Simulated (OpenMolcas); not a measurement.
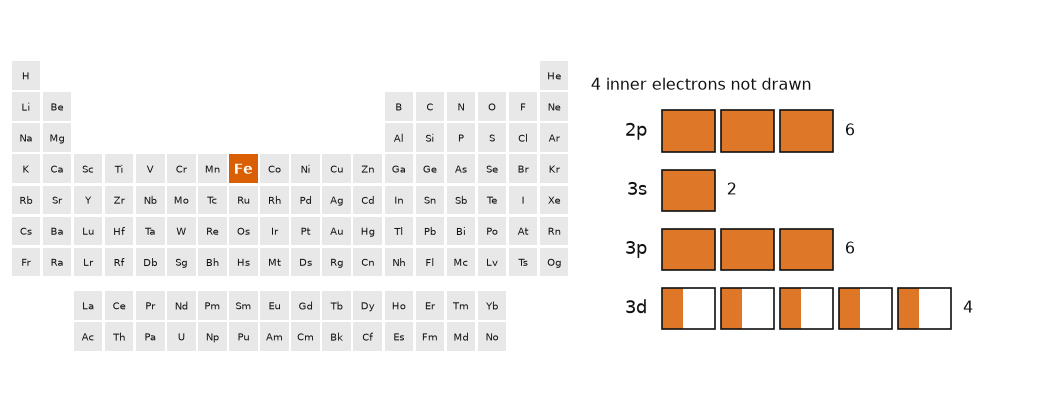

Left, the place of iron in the periodic table; right, the outer shells of the leading configuration of the lowest level: a box for each of the 2l + 1 orbitals, shaded by the share of the shell that is filled, with the electron count at the right.

**Multiconfigurational calculation for Fe⁴⁺ (part 1 of 2)**

System: Fe⁴⁺.
Method: state-averaged CASSCF, active space 4 electrons in the shell 3d, basis ANO-L-VQZP, non-relativistic scalar Hamiltonian, spin-orbit coupling by RASSI with atomic mean-field integrals (OpenMolcas).

**The input**
```
&GATEWAY
Coord
1

Fe 0.0 0.0 0.0
Basis=ANO-L-VQZP
Group=XYZ
NoMove
AngMom=0.0 0.0 0.0
AMFI
&SEWARD
&RASSCF
FileOrb=start.orb
Symmetry=1
Spin=5
nActEl=4 0 0
Inactive=3 6
Ras2=5 0
CIRoot=5 5 1
SDav=5
CIMx=300
Iter=120 100
PrWF=0.3
OrbListing=Nothing
MaxOrb=0
Atom
>>> COPY $Project.JobIph JOB001
&RASSCF
FileOrb=start.orb
Symmetry=1
Spin=3
nActEl=4 0 0
Inactive=3 6
Ras2=5 0
CIRoot=45 45 1
SDav=45
CIMx=300
Iter=120 100
PrWF=0.3
OrbListing=Nothing
MaxOrb=0
Atom
CIOnly
>>> COPY $Project.JobIph JOB002
&RASSCF
FileOrb=start.orb
Symmetry=1
Spin=1
nActEl=4 0 0
Inactive=3 6
Ras2=5 0
CIRoot=50 50 1
SDav=50
CIMx=300
Iter=120 100
PrWF=0.3
OrbListing=Nothing
MaxOrb=0
Atom
CIOnly
>>> COPY $Project.JobIph JOB003
&RASSI
NrOfJobIphs=3 5 45 50
1 2 3 4 5
1 2 3 4 5 6 7 8 9 10 11 12 13 14 15 16 17 18 19 20 21 22 23 24 25 26 27
28 29 30 31 32 33 34 35 36 37 38 39 40 41 42 43 44 45
1 2 3 4 5 6 7 8 9 10 11 12 13 14 15 16 17 18 19 20 21 22 23 24 25 26 27
28 29 30 31 32 33 34 35 36 37 38 39 40 41 42 43 44 45 46 47 48 49 50
IphNames
JOB001
JOB002
JOB003
EJob
SpinOrbit
DIPRint=1.0
SOCoupling=1000.0
Subsets=2
MEES
Property=10
'ANGMOM' 1 'ANGMOM' 2 'ANGMOM' 3 'MLTPL  1' 1 'MLTPL  1' 2 'MLTPL  1' 3
'AMFI' 1 'AMFI' 2 'AMFI' 3 'MLTPL  2' 6
SOProperty=3
'ANGMOM' 1 'ANGMOM' 2 'ANGMOM' 3
```

The file start.orb holds starting orbitals from an earlier step. A driver script formed the levels outside the program, from RASSI's spin-orbit matrix and the active-space energies, averaged over the components of each term or state.

Hardware: 1 thread of Arm Neoverse V1, 24 GiB of memory available, shared host.

Launched with:
```bash
OMP_NUM_THREADS=1 MOLCAS_MEM=2252 MOLCAS_PROJECT=a pymolcas a.inp > a.log  # once for each step of the input, in one work folder
```

**Log (extracts)**
```
--- SEWARD ---
Basis set label: FE.ANO-L...7S6P4D3F2G.

      Electronic valence basis set:
      ------------------
      Associated Effective Charge  26.000000 au
      Associated Actual Charge     26.000000 au
      Nuclear Model: Point charge

      Shell  nPrim  nBasis  Cartesian Spherical Contaminant
         s      21       7        X
         p      15       6        X
         d      10       4                 X
         f       6       3                 X
         g       4       2                 X
                  Atomic mean-field integrals
--- RASSCF ---
Wave function specifications:
      -----------------------------

      Number of closed shell electrons          18
      Number of electrons in active shells       4
      Max number of holes in RAS1 space          0
      Max nr of electrons in RAS3 space          0
      Number of inactive orbitals                9
      Number of active orbitals                  5
      Number of secondary orbitals              70
      Spin quantum number                      2.0
      State symmetry                             1
Orbital specifications:
      -----------------------

      Symmetry species                           1   2
                                                ag  au
      Frozen orbitals                            0   0
      Inactive orbitals                          3   6
      Active orbitals                            5   0
      RAS1 orbitals                              0   0
      RAS2 orbitals                              5   0
      RAS3 orbitals                              0   0
      Secondary orbitals                        37  33
      Deleted orbitals                           0   0
      Number of basis functions                 45  39
      Number of CSFs                             5
      Number of root(s) required                 5
      Iter CI   SX   CI       RASSCF       Energy    max ROT     max BLB   max BLB  Level Ln srch  Step   QN
          iter iter root      energy       change     param      element    value   shift minimum  type update
 Nr of preliminary CI iterations:   1
      Total energies have been shifted. Add                -1000.00 au
        1   1    9    0  -257.88583194    0.00E+00   2.30E-01*   4  10 2 -4.88E-01*  0.00   0.00    SX    NO
        2   1    9    0  -258.58064264   -6.95E-01*  3.13E-02    4  16 2  2.36E-01*  0.00   0.00    SX    NO
        3   1    8    0  -258.61945487   -3.88E-02*  1.93E-02    6  18 2 -5.47E-02*  0.00   0.00    SX    NO
        4   1    8    0  -258.62379755   -4.34E-03* -8.09E-03    3  11 1 -3.06E-02*  0.00   0.00    SX    NO
        5   1    8    0  -258.62471178   -9.14E-04* -2.86E-03    3  11 1  1.36E-02*  0.00   0.67    QN   YES
        6   1    6    0  -258.62500893   -2.97E-04*  1.29E-04    4  18 1 -3.02E-04*  0.00   1.02    QN   YES
        7   1    5    0  -258.62500912   -1.92E-07*  2.24E-05    3  11 1 -3.08E-05   0.00   0.93    QN   YES
        8   1    4    0  -258.62500912   -4.56E-09   3.08E-06    3  11 1 -8.25E-06   0.00   0.90    QN   YES
      Convergence after  8 iterations
        9   1    4    0  -258.62500912   -1.17E-10   3.08E-06    3  11 1 -7.80E-07   0.00   0.90    QN   YES
      Natural orbitals and occupation numbers for root  1
      sym 1:   0.000000   1.000000   1.000000   1.000000   1.000000
      Natural orbitals and occupation numbers for root  2
      sym 1:   1.000000   1.000000   1.000000   0.000000   1.000000
      Natural orbitals and occupation numbers for root  3
      sym 1:   1.000000   0.000000   1.000000   1.000000   1.000000
::    RASSCF root number  1 Total energy:  -1258.62500912
::    RASSCF root number  2 Total energy:  -1258.62500912
::    RASSCF root number  3 Total energy:  -1258.62500912
::    RASSCF root number  4 Total energy:  -1258.62500912
::    RASSCF root number  5 Total energy:  -1258.62500912
--- RASSCF ---
Wave function specifications:
      -----------------------------

      Number of closed shell electrons          18
      Number of electrons in active shells       4
      Max number of holes in RAS1 space          0
      Max nr of electrons in RAS3 space          0
      Number of inactive orbitals                9
      Number of active orbitals                  5
      Number of secondary orbitals              70
      Spin quantum number                      1.0
      State symmetry                             1
Orbital specifications:
      -----------------------

      Symmetry species                           1   2
                                                ag  au
      Frozen orbitals                            0   0
      Inactive orbitals                          3   6
      Active orbitals                            5   0
      RAS1 orbitals                              0   0
      RAS2 orbitals                              5   0
      RAS3 orbitals                              0   0
      Secondary orbitals                        37  33
      Deleted orbitals                           0   0
      Number of basis functions                 45  39
      Number of CSFs                            45
      Number of root(s) required                45
      Iter CI   SX   CI       RASSCF       Energy    max ROT     max BLB   max BLB  Level Ln srch  Step   QN
          iter iter root      energy       change     param      element    value   shift minimum  type update
 Nr of preliminary CI iterations:   1
        1   1    0    0 -1258.43633761    0.00E+00   0.00E+00    8  22 1  1.59E-02*  0.00   0.00    SX    NO
      Natural orbitals and occupation numbers for root  1
      sym 1:   0.897315   1.121309   0.622576   0.852156   0.506644
      Natural orbitals and occupation numbers for root  2
      sym 1:   0.493412   0.629345   0.931189   0.814895   1.131159
      Natural orbitals and occupation numbers for root  3
      sym 1:   0.714340   0.428088   1.064404   0.958289   0.834879
::    RASSCF root number  1 Total energy:  -1258.50198787
::    RASSCF root number  2 Total energy:  -1258.50198787
::    RASSCF root number  3 Total energy:  -1258.50198787
::    RASSCF root number  4 Total energy:  -1258.50198787
::    RASSCF root number  5 Total energy:  -1258.50198787
::    RASSCF root number  6 Total energy:  -1258.50198787
::    RASSCF root number  7 Total energy:  -1258.50198787
::    RASSCF root number  8 Total energy:  -1258.50198787
::    RASSCF root number  9 Total energy:  -1258.50198787
::    RASSCF root number 10 Total energy:  -1258.50198787
::    RASSCF root number 11 Total energy:  -1258.50198787
::    RASSCF root number 12 Total energy:  -1258.48749609
::    RASSCF root number 13 Total energy:  -1258.48749609
::    RASSCF root number 14 Total energy:  -1258.48749609
::    RASSCF root number 15 Total energy:  -1258.48355149
::    RASSCF root number 16 Total energy:  -1258.48355149
::    RASSCF root number 17 Total energy:  -1258.48355149
::    RASSCF root number 18 Total energy:  -1258.48355149
::    RASSCF root number 19 Total energy:  -1258.48355149
::    RASSCF root number 20 Total energy:  -1258.48355149
::    RASSCF root number 21 Total energy:  -1258.48355149
::    RASSCF root number 22 Total energy:  -1258.46974022
::    RASSCF root number 23 Total energy:  -1258.46974022
::    RASSCF root number 24 Total energy:  -1258.46974022
::    RASSCF root number 25 Total energy:  -1258.46974022
::    RASSCF root number 26 Total energy:  -1258.46974022
::    RASSCF root number 27 Total energy:  -1258.46974022
::    RASSCF root number 28 Total energy:  -1258.46974022
::    RASSCF root number 29 Total energy:  -1258.46974022
::    RASSCF root number 30 Total energy:  -1258.46974022
--- RASSCF ---
Wave function specifications:
      -----------------------------

      Number of closed shell electrons          18
      Number of electrons in active shells       4
      Max number of holes in RAS1 space          0
      Max nr of electrons in RAS3 space          0
      Number of inactive orbitals                9
      Number of active orbitals                  5
      Number of secondary orbitals              70
      Spin quantum number                      0.0
      State symmetry                             1
Orbital specifications:
      -----------------------

      Symmetry species                           1   2
                                                ag  au
      Frozen orbitals                            0   0
      Inactive orbitals                          3   6
      Active orbitals                            5   0
      RAS1 orbitals                              0   0
      RAS2 orbitals                              5   0
      RAS3 orbitals                              0   0
      Secondary orbitals                        37  33
      Deleted orbitals                           0   0
      Number of basis functions                 45  39
      Number of CSFs                            50
      Number of root(s) required                50
      Iter CI   SX   CI       RASSCF       Energy    max ROT     max BLB   max BLB  Level Ln srch  Step   QN
          iter iter root      energy       change     param      element    value   shift minimum  type update
 Nr of preliminary CI iterations:   1
        1   1    0    0 -1258.34200186    0.00E+00   0.00E+00    8  22 1  2.38E-02*  0.00   0.00    SX    NO
      Natural orbitals and occupation numbers for root  1
      sym 1:   0.468362   0.479315   0.855392   1.168465   1.028467
      Natural orbitals and occupation numbers for root  2
      sym 1:   1.102002   1.132758   0.263263   0.696941   0.805037
      Natural orbitals and occupation numbers for root  3
      sym 1:   1.131557   0.360034   0.828807   0.571746   1.107856
::    RASSCF root number  1 Total energy:  -1258.44047724
::    RASSCF root number  2 Total energy:  -1258.44047724
::    RASSCF root number  3 Total energy:  -1258.44047724
::    RASSCF root number  4 Total energy:  -1258.44047724
::    RASSCF root number  5 Total energy:  -1258.44047724
::    RASSCF root number  6 Total energy:  -1258.44047724
::    RASSCF root number  7 Total energy:  -1258.44047724
::    RASSCF root number  8 Total energy:  -1258.44047724
::    RASSCF root number  9 Total energy:  -1258.44047724
::    RASSCF root number 10 Total energy:  -1258.44047724
::    RASSCF root number 11 Total energy:  -1258.44047724
::    RASSCF root number 12 Total energy:  -1258.44047724
::    RASSCF root number 13 Total energy:  -1258.44047724
::    RASSCF root number 14 Total energy:  -1258.43019588
::    RASSCF root number 15 Total energy:  -1258.43019588
::    RASSCF root number 16 Total energy:  -1258.43019588
::    RASSCF root number 17 Total energy:  -1258.43019588
::    RASSCF root number 18 Total energy:  -1258.43019588
::    RASSCF root number 19 Total energy:  -1258.43019588
::    RASSCF root number 20 Total energy:  -1258.43019588
::    RASSCF root number 21 Total energy:  -1258.43019588
::    RASSCF root number 22 Total energy:  -1258.43019588
::    RASSCF root number 23 Total energy:  -1258.39784250
::    RASSCF root number 24 Total energy:  -1258.38200099
::    RASSCF root number 25 Total energy:  -1258.38200099
::    RASSCF root number 26 Total energy:  -1258.38200099
::    RASSCF root number 27 Total energy:  -1258.38200099
::    RASSCF root number 28 Total energy:  -1258.38200099
::    RASSCF root number 29 Total energy:  -1258.34373429
::    RASSCF root number 30 Total energy:  -1258.34373429
```

(Continued in part 2.) Outcome of the run: converged.

Cost: the OpenMolcas run behind this needed 21 s of wall time on one thread of Arm Neoverse V1. The machine was shared with other jobs.
